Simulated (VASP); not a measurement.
## Li2O: cell size against the level of theory

How close do the usual functionals, with and without dispersion, come to the cell of Li2O? The levels: PBE, LDA, r2SCAN and PBE + D3(BJ). LASPH is on for some levels and off for others; the table marks which. The start is a cell from a database of measured crystal structures.

Calculated with VASP 6.6.1; PBE; plane waves and PAW (Li_sv, O), in the first sound run; inputs show where later runs differ.

## (1) Starting point

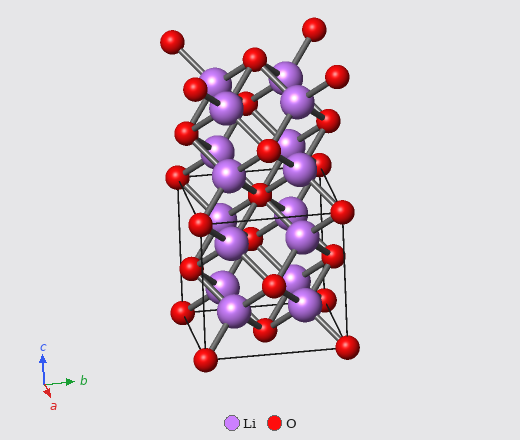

The starting structure, seen slightly off an axis (lithium purple, oxygen red). 1×1×2 cells are drawn. This picture shows the conventional cell, with its axes. Some periodic images of atoms are drawn too.

Structure file:

```cif
data_structure
_symmetry_space_group_name_H-M 'P 1'
_symmetry_Int_Tables_number 1
_cell_length_a 3.2668
_cell_length_b 3.2668
_cell_length_c 3.2668
_cell_angle_alpha 60.000
_cell_angle_beta 60.000
_cell_angle_gamma 60.000
_cell_volume 24.65
loop_
_atom_site_label
_atom_site_type_symbol
_atom_site_fract_x
_atom_site_fract_y
_atom_site_fract_z
_atom_site_occupancy
Li1 Li 0.25000 0.25000 0.25000 1
Li2 Li 0.75000 0.75000 0.75000 1
O3 O 0.00000 0.00000 0.00000 1
```

## (2) Relaxation with PBE

The start need not lie at this functional's minimum. ISIF = 3 frees volume, shape and positions, and EDIFFG sets the threshold on forces and stress at which the search stops. PBE, the usual starting point, adds the gradient of the density.

File INCAR:

```
SYSTEM = Li2O
PREC = Accurate
ENCUT = 700
EDIFF = 1E-06
NELM = 100
ISMEAR = -1
SIGMA = 0.05
LREAL = .FALSE.
ALGO = Normal
GGA = PE
NBANDS = 12
LORBIT = 11
LWAVE = .FALSE.
LCHARG = .FALSE.
KPAR = 2
IBRION = 2
NSW = 60
ISIF = 3
EDIFFG = -0.01
```

File POSCAR:

```
Li2O
1.0
    0.0000000000      2.3100000000      2.3100000000
    2.3100000000      0.0000000000      2.3100000000
    2.3100000000      2.3100000000      0.0000000000
Li O
2 1
Direct
    0.2500000000      0.2500000000      0.2500000000
    0.7500000000      0.7500000000      0.7500000000
    0.0000000000      0.0000000000      0.0000000000
```

File KPOINTS:

```
Automatic mesh
0
Gamma
8 8 8
0 0 0
```

Potentials, in the order of the species: Li_sv and O (PBE family, release 64).

Run with:

```console
$ mpirun -np 2 vasp_std
```

Output:

```text
[banner, memory and clock lines left out]
running    2 mpi-ranks, on    1 nodes
 distrk:  each k-point on    1 cores,    2 groups
 distr:  one band on    1 cores,    1 groups

 POSCAR found type information on POSCAR LiO
 POSCAR found :  2 types and       3 ions
 LDA part: xc-table for (Slater+PW92), standard interpolation
 POSCAR, INCAR and KPOINTS ok, starting setup
 FFT: planning ... GRIDC
 FFT: planning ... GRID_SOFT
 FFT: planning ... GRID
 WAVECAR not read
 entering main loop
       N       E                     dE             d eps       ncg     rms          rms(c)
DAV:   1     0.545171631976E+02    0.54517E+02   -0.69505E+03   696   0.132E+03
DAV:   2    -0.979529166735E+01   -0.64312E+02   -0.61582E+02   832   0.261E+02
DAV:   3    -0.160838609510E+02   -0.62886E+01   -0.62408E+01  1284   0.603E+01
DAV:   4    -0.161295371810E+02   -0.45676E-01   -0.45668E-01   812   0.720E+00
DAV:   5    -0.161301641427E+02   -0.62696E-03   -0.62695E-03   904   0.534E-01    0.748E+00
DAV:   6    -0.143915486756E+02    0.17386E+01   -0.88168E+00   716   0.165E+01    0.287E+00
DAV:   7    -0.143576180810E+02    0.33931E-01   -0.20195E-01   796   0.331E+00    0.149E+00
DAV:   8    -0.143564209554E+02    0.11971E-02   -0.64922E-02   852   0.271E+00    0.405E-01
DAV:   9    -0.143547580646E+02    0.16629E-02   -0.58304E-03   812   0.681E-01    0.119E-01
DAV:  10    -0.143552290518E+02   -0.47099E-03   -0.92595E-04   756   0.223E-01    0.464E-02
DAV:  11    -0.143552131831E+02    0.15869E-04   -0.35883E-05   904   0.674E-02    0.118E-02
DAV:  12    -0.143552151145E+02   -0.19314E-05   -0.61198E-06   844   0.230E-02    0.509E-03
DAV:  13    -0.143552149649E+02    0.14960E-06   -0.15786E-06   772   0.116E-02
   1 F= -.14355215E+02 E0= -.14355215E+02  d E =-.143552E+02
 curvature:   0.00 expect dE= 0.000E+00 dE for cont linesearch  0.000E+00
 trial: gam= 0.00000 g(F)=  0.110E-47 g(S)=  0.312E-04 ort = 0.000E+00 (trialstep = 0.100E+01)
 search vector abs. value=  0.312E-04
 reached required accuracy - stopping structural energy minimisation
```

Run time: 4.4 s. Hardware: 2 MPI ranks of Intel Xeon Platinum 8488C (Sapphire Rapids), shared host; peak memory 0.28 GiB.

Lines that name or quote the potential files are left out of all logs, and their timing lines are given in words.

From OUTCAR (step 2):

```text
ion  position               nearest neighbor table
   1  0.250  0.250  0.250-   3 2.00   3 2.00   3 2.00   3 2.00   2 2.31   2 2.31   2 2.31   2 2.31
                             2 2.31   2 2.31
   2  0.750  0.750  0.750-   3 2.00   3 2.00   3 2.00   3 2.00   1 2.31   1 2.31   1 2.31   1 2.31
                             1 2.31   1 2.31
   3  0.000  0.000  0.000-   2 2.00   2 2.00   2 2.00   1 2.00   2 2.00   1 2.00   1 2.00   1 2.00

  LATTYP: Found a face centered cubic cell.
 ALAT       =     4.6200000000

 Subroutine GETGRP returns: Found 48 space group operations
 (whereof 48 operations were pure point group operations)

The static configuration has the point symmetry O_h .

 Found     29 irreducible k-points:

   k-points           NKPTS =     29   k-points in BZ     NKDIM =     29   number of bands    NBANDS=     12

   dimension x,y,z NGX =    28 NGY =   28 NGZ =   28
   dimension x,y,z NGXF=    56 NGYF=   56 NGZF=   56

   ENCUT  =  700.0 eV  51.45 Ry    7.17 a.u.   7.05  7.05  7.05*2*pi/ulx,y,z

   NELECT =      12.0000    total number of electrons

 k-points in reciprocal lattice and weights: Automatic mesh
   0.00000000  0.00000000  0.00000000       0.002
   0.12500000  0.00000000  0.00000000       0.016
   0.25000000  0.00000000  0.00000000       0.016
   0.37500000  0.00000000  0.00000000       0.016
   0.50000000  0.00000000  0.00000000       0.008
   0.12500000  0.12500000  0.00000000       0.012
   0.25000000  0.12500000  0.00000000       0.047
   0.37500000  0.12500000  0.00000000       0.047
   0.50000000  0.12500000  0.00000000       0.047
[...]
-0.37500000  0.50000000  0.12500000       0.023
  -0.25000000  0.50000000  0.25000000       0.012

 average (electrostatic) potential at core
       1 -60.5630       2 -60.5630       3 -71.0271

 E-fermi :   2.4370

 k-point     1 :       0.0000    0.0000    0.0000
  band No.  band energies     occupation
    ...
      2     -41.3231      2.00000
      3     -14.1141      2.00000
      4       1.3334      2.00000
      5       1.3334      2.00000
      6       1.3334      2.00000
      7       6.6049      0.00000
      8      13.2681      0.00000
      9      13.2681      0.00000
     10      13.2681      0.00000
     11      20.3299      0.00000
    ...

 k-point     2 :       0.1250    0.0000    0.0000
  band No.  band energies     occupation
    ...
      2     -41.3337      2.00000
      3     -14.0840      2.00000
      4       0.8231      2.00000
      5       1.2617      2.00000
      6       1.2617      2.00000
      7       7.0215      0.00000
      8      13.2853      0.00000
      9      13.4831      0.00000
     10      13.4831      0.00000
     11      18.9810      0.00000
    ...

 k-point     3 :       0.2500    0.0000    0.0000
  band No.  band energies     occupation
    ...
      2     -41.3649      2.00000
      3     -14.0075      2.00000
      4      -0.2186      2.00000
      5       1.0983      2.00000
      6       1.0983      2.00000
      7       8.0187      0.00000
      8      13.0574      0.00000
      9      13.7413      0.00000
     10      13.7413      0.00000
     11      18.1267      0.00000
    ...

  Total       -0.0254142     -0.0254142     -0.0254142      0.0000000     -0.0000000      0.0000000
  in kB       -1.6516594     -1.6516594     -1.6516594      0.0000000     -0.0000000      0.0000000
  external PRESSURE =      -1.6516594 kB  Pullay stress =       0.0000000 kB

  energy-cutoff  :      700.00
  volume of cell :       24.65
      direct lattice vectors                 reciprocal lattice vectors
     0.000000000  2.310000000  2.310000000    -0.216450216  0.216450216  0.216450216
     2.310000000  0.000000000  2.310000000     0.216450216 -0.216450216  0.216450216
     2.310000000  2.310000000  0.000000000     0.216450216  0.216450216 -0.216450216

 POSITION                                       TOTAL-FORCE (eV/Angst)
 -----------------------------------------------------------------------------------
      1.15500      1.15500      1.15500        -0.000000     -0.000000     -0.000000
      3.46500      3.46500      3.46500         0.000000      0.000000      0.000000
      0.00000      0.00000      0.00000         0.000000      0.000000      0.000000
 -----------------------------------------------------------------------------------
    total drift:                                0.000000      0.000000      0.000000

  FREE ENERGIE OF THE ION-ELECTRON SYSTEM (eV)
  ---------------------------------------------------
  free  energy   TOTEN  =       -14.3552149649 eV

  energy  without entropy=      -14.3552149649  energy(sigma->0) =      -14.35521496

 reached required accuracy - stopping structural energy minimisation

 total charge
# of ion       s       p       d       tot
------------------------------------------
    1        2.036   0.082   0.000   2.118
    2        2.036   0.082   0.000   2.118
    3        1.530   3.502   0.000   5.032
--------------------------------------------------
tot          5.602   3.667   0.000   9.269

[... 3 further parts left out ...]
```

The gap is read on the k-mesh alone, so it is an upper bound where the band edges lie off the mesh. The run keeps the 48 symmetry operations of its start, so it cannot find a distortion of lower symmetry.

Little changed from the start: no atom moved by 0.005 Å and no cell edge by 0.1 %.

This step gave:

| Item | Value |
| --- | --- |
| electrons | 12 |
| bands | 12 |
| irreducible k-points | 29 |
| symmetry operations | 48 |
| free energy (TOTEN) | -14.36 eV |
| Fermi energy | 2.437 eV |
| pressure | -0.1652 GPa |
| metallic | no |
| valence top at k | 0, 0, 0 |
| conduction bottom at k | 0.5, 0.5, 0 |
| least direct gap at k | 0, 0, 0 |
| SCF cycles over all ionic steps | 13 |
| gap on the k-mesh | 4.977 eV |
| least direct gap on the k-mesh | 5.271 eV |

It ends with forces that vanish by symmetry and a pressure of -0.17 GPa. The volume lies +0.0 % from that of the database's start. The conventional cell has a = 4.620 Å.

## (3) Relaxation with LDA

This step: LDA; plane waves and PAW (Li_sv, O) (VASP 6.6.1).

LDA, the lowest rung, knows the local density alone.

Changes to INCAR since step 2:

```diff
@@ -9,3 +9,3 @@
 ALGO = Normal
-GGA = PE
+GGA = CA
 NBANDS = 12
```

POSCAR is that of step 2.

KPOINTS is that of step 2.

Run with:

```console
$ mpirun -np 2 vasp_std
```

Output:

```text
[banner, memory and clock lines left out]
running    2 mpi-ranks, on    1 nodes
 distrk:  each k-point on    1 cores,    2 groups
 distr:  one band on    1 cores,    1 groups

 POSCAR found type information on POSCAR LiO
 POSCAR found :  2 types and       3 ions
|                                                                             |
|               ----> ADVICE to this user running VASP <----                  |
|                                                                             |
|     You enforced a specific xc type in the INCAR file but a different       |
|     [... a line on the potential file left out ...]
|     I HOPE YOU KNOW WHAT YOU ARE DOING!                                     |
|                                                                             |

 LDA part: xc-table for (Slater(with rela. corr.)+CA(PZ))
 , standard interpolation
 POSCAR, INCAR and KPOINTS ok, starting setup
 FFT: planning ... GRIDC
 FFT: planning ... GRID_SOFT
 FFT: planning ... GRID
 WAVECAR not read
 entering main loop
       N       E                     dE             d eps       ncg     rms          rms(c)
DAV:   1     0.513246968293E+02    0.51325E+02   -0.69189E+03   696   0.131E+03
DAV:   2    -0.115712672451E+02   -0.62896E+02   -0.60250E+02   836   0.259E+02
DAV:   3    -0.172265310595E+02   -0.56553E+01   -0.56025E+01  1236   0.575E+01
DAV:   4    -0.173572015679E+02   -0.13067E+00   -0.13062E+00   824   0.890E+00
DAV:   5    -0.173580590016E+02   -0.85743E-03   -0.85741E-03   964   0.691E-01    0.696E+00
DAV:   6    -0.158273074277E+02    0.15308E+01   -0.78278E+00   716   0.155E+01    0.289E+00
DAV:   7    -0.157609980519E+02    0.66309E-01   -0.23550E-01   800   0.352E+00    0.143E+00
DAV:   8    -0.157336039791E+02    0.27394E-01   -0.73684E-02   836   0.259E+00    0.358E-01
DAV:   9    -0.157324803035E+02    0.11237E-02   -0.72973E-03   868   0.781E-01    0.115E-01
DAV:  10    -0.157326602472E+02   -0.17994E-03   -0.49030E-04   836   0.216E-01    0.792E-02
DAV:  11    -0.157325791156E+02    0.81132E-04   -0.12080E-04   772   0.126E-01    0.131E-02
DAV:  12    -0.157325776985E+02    0.14171E-05   -0.91911E-06  1008   0.328E-02    0.138E-03
DAV:  13    -0.157325778594E+02   -0.16091E-06   -0.25063E-06   672   0.113E-02
   1 F= -.15732578E+02 E0= -.15732578E+02  d E =-.157326E+02
 curvature:   0.00 expect dE= 0.000E+00 dE for cont linesearch  0.000E+00
 trial: gam= 0.00000 g(F)=  0.113E-47 g(S)=  0.496E-01 ort = 0.000E+00 (trialstep = 0.100E+01)
 search vector abs. value=  0.496E-01
 bond charge predicted
       N       E                     dE             d eps       ncg     rms          rms(c)
DAV:   1    -0.159343587560E+02   -0.20178E+00   -0.29049E+00   700   0.143E+01    0.319E+00
DAV:   2    -0.157805994429E+02    0.15376E+00   -0.95552E-01   732   0.647E+00    0.979E-01
DAV:   3    -0.157711287106E+02    0.94707E-02   -0.33407E-02   792   0.141E+00    0.562E-01
DAV:   4    -0.157679719344E+02    0.31568E-02   -0.50575E-03  1084   0.564E-01    0.638E-02
DAV:   5    -0.157679532743E+02    0.18660E-04   -0.70277E-04   804   0.275E-01    0.171E-02
DAV:   6    -0.157679609572E+02   -0.76829E-05   -0.31165E-05  1104   0.487E-02    0.137E-02
DAV:   7    -0.157679588465E+02    0.21107E-05   -0.21450E-06   772   0.168E-02    0.293E-03
DAV:   8    -0.157679587779E+02    0.68606E-07   -0.16916E-06   616   0.982E-03
   2 F= -.15767959E+02 E0= -.15767959E+02  d E =-.353809E-01
 trial-energy change:   -0.035381  1 .order   -0.034828   -0.049643   -0.020012
 step:   1.5741(harm=  1.6753)  dis= 0.00000  next Energy=   -15.773808 (dE=-0.412E-01)
 bond charge predicted
       N       E                     dE             d eps       ncg     rms          rms(c)
DAV:   1    -0.158292533993E+02   -0.61295E-01   -0.97037E-01   704   0.830E+00    0.184E+00
DAV:   2    -0.157782614020E+02    0.50992E-01   -0.30837E-01   740   0.371E+00    0.555E-01
DAV:   3    -0.157753540564E+02    0.29073E-02   -0.97803E-03   796   0.787E-01    0.320E-01
DAV:   4    -0.157743186869E+02    0.10354E-02   -0.16392E-03  1064   0.325E-01    0.349E-02
DAV:   5    -0.157743164503E+02    0.22366E-05   -0.23613E-04   820   0.163E-01    0.993E-03
DAV:   6    -0.157743193160E+02   -0.28657E-05   -0.10155E-05  1124   0.281E-02    0.845E-03
DAV:   7    -0.157743184993E+02    0.81670E-06   -0.66655E-07   428   0.101E-02
   3 F= -.15774318E+02 E0= -.15774318E+02  d E =-.417406E-01
 curvature:  -0.82 expect dE=-0.332E-04 dE for cont linesearch -0.332E-04
 trial: gam=-0.02776 g(F)=  0.835E-47 g(S)=  0.405E-04 ort = 0.142E-02 (trialstep = 0.111E+01)
 search vector abs. value=  0.332E-07
 reached required accuracy - stopping structural energy minimisation
```

Wall time 7 s (2 MPI ranks); peak memory 0.26 GiB.

OUTCAR, selected parts (step 3):

```text
The static configuration has the point symmetry O_h .

 Found     29 irreducible k-points:

   NELECT =      12.0000    total number of electrons

 E-fermi :   2.5004

 k-point     1 :       0.0000    0.0000    0.0000
  band No.  band energies     occupation
    ...
      2     -39.7588      2.00000
      3     -13.8329      2.00000
      4       1.3845      2.00000
      5       1.3845      2.00000
      6       1.3845      2.00000
      7       7.2341      0.00000
      8      13.3471      0.00000
      9      13.3471      0.00000
     10      13.3471      0.00000
     11      20.8457      0.00000
    ...

 k-point     2 :       0.1250    0.0000    0.0000
  band No.  band energies     occupation
    ...
      2     -39.7740      2.00000
      3     -13.8039      2.00000
      4       0.8395      2.00000
      5       1.3019      2.00000
      6       1.3019      2.00000
      7       7.6232      0.00000
      8      13.4515      0.00000
      9      13.5858      0.00000
     10      13.5858      0.00000
     11      19.4364      0.00000
    ...

  Total       -0.0289880     -0.0289880     -0.0289880      0.0000000      0.0000000     -0.0000000
  in kB       -2.0368281     -2.0368281     -2.0368281      0.0000000      0.0000000     -0.0000000
  external PRESSURE =      -2.0368281 kB  Pullay stress =       0.0000000 kB

  energy-cutoff  :      700.00
  volume of cell :       22.80
      direct lattice vectors                 reciprocal lattice vectors
    -0.000000000  2.250684761  2.250684761    -0.222154612  0.222154612  0.222154612
     2.250684761 -0.000000000  2.250684761     0.222154612 -0.222154612  0.222154612
     2.250684761  2.250684761 -0.000000000     0.222154612  0.222154612 -0.222154612

 POSITION                                       TOTAL-FORCE (eV/Angst)
 -----------------------------------------------------------------------------------
      1.12534      1.12534      1.12534         0.000000      0.000000     -0.000000
      3.37603      3.37603      3.37603        -0.000000     -0.000000      0.000000
      0.00000      0.00000      0.00000         0.000000      0.000000      0.000000
 -----------------------------------------------------------------------------------
    total drift:                                0.000000      0.000000      0.000000

  FREE ENERGIE OF THE ION-ELECTRON SYSTEM (eV)
  ---------------------------------------------------
  free  energy   TOTEN  =       -15.7743184993 eV

  energy  without entropy=      -15.7743184993  energy(sigma->0) =      -15.77431850

 total charge
# of ion       s       p       d       tot
------------------------------------------
    1        2.044   0.126   0.000   2.169
    2        2.044   0.126   0.000   2.169
    3        1.517   3.508   0.000   5.025
--------------------------------------------------
tot          5.604   3.759   0.000   9.363

[... 8 parts as in an earlier step ...]

[... 5 further parts left out ...]
```

The PAW data sets were made with PBE, though LDA sets exist; this is a small mismatch.

The steps of the relaxation:

```
step  energy less that of the first step (eV)  largest force (eV/Å)  pressure (GPa)  volume (Å³)
   1                                   0.0000                0.0000           -6.59        24.65
   2                                  -0.0354                0.0000           -2.79        23.47
   3                                  -0.0417                0.0000           -0.20        22.80
```

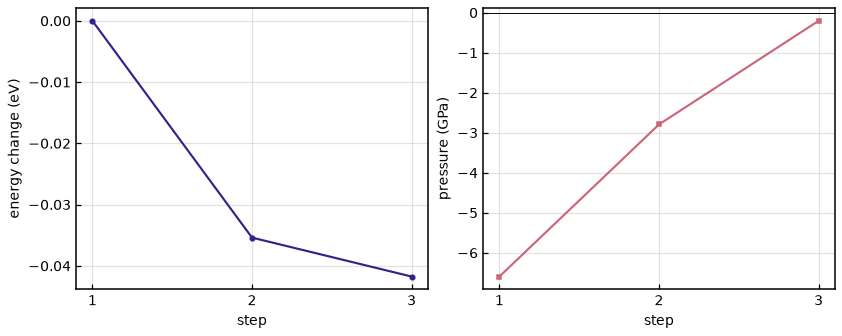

Energy and pressure along the relaxation.

| conventional cell, symmetrised | before | after | change |
| --- | --- | --- | --- |
| a (Å) | 4.620 | 4.501 | -2.6 % |
| b (Å) | 4.620 | 4.501 | -2.6 % |
| c (Å) | 4.620 | 4.501 | -2.6 % |
| volume (Å³/atom) | 8.22 | 7.60 | -7.5 % |

The relaxed structure:

```cif
data_structure
_symmetry_space_group_name_H-M 'P 1'
_symmetry_Int_Tables_number 1
_cell_length_a 3.1829
_cell_length_b 3.1829
_cell_length_c 3.1829
_cell_angle_alpha 60.000
_cell_angle_beta 60.000
_cell_angle_gamma 60.000
_cell_volume 22.80
loop_
_atom_site_label
_atom_site_type_symbol
_atom_site_fract_x
_atom_site_fract_y
_atom_site_fract_z
_atom_site_occupancy
Li1 Li 0.25000 0.25000 0.25000 1
Li2 Li 0.75000 0.75000 0.75000 1
O3 O 0.00000 0.00000 0.00000 1
```

Numbers from this step:

| Item | Value |
| --- | --- |
| free energy (TOTEN) | -15.77 eV |
| Fermi energy | 2.500 eV |
| pressure | -0.2037 GPa |
| SCF cycles over all ionic steps | 28 |
| gap on the k-mesh | 4.936 eV |
| least direct gap on the k-mesh | 5.850 eV |

It ends at 7.601 Å³/atom, -7.5 % from the start, with -0.20 GPa left. The conventional cell has a = 4.501 Å.

(Continued in part 2 of 2.)

[Lines on the potential files, build, host, timing and source positions are cut from VASP's logs without a mark.]

[Logs are printed without paths, hosts, clocks, repeated set-up lines and the standing remarks that a program may print on its own settings, such as how far it seeks lower states.]

[Hosts, paths, dates, database ids (printed as entryN), source tags and the programs' standing remarks are cut or masked in the printed files.]

[A measured line is paired with the nearest computed mode of its activity, which favours agreement.]

[In band tables of VASP the shares of atoms and orbitals are scaled to a sum of 1 inside the atoms' spheres.]
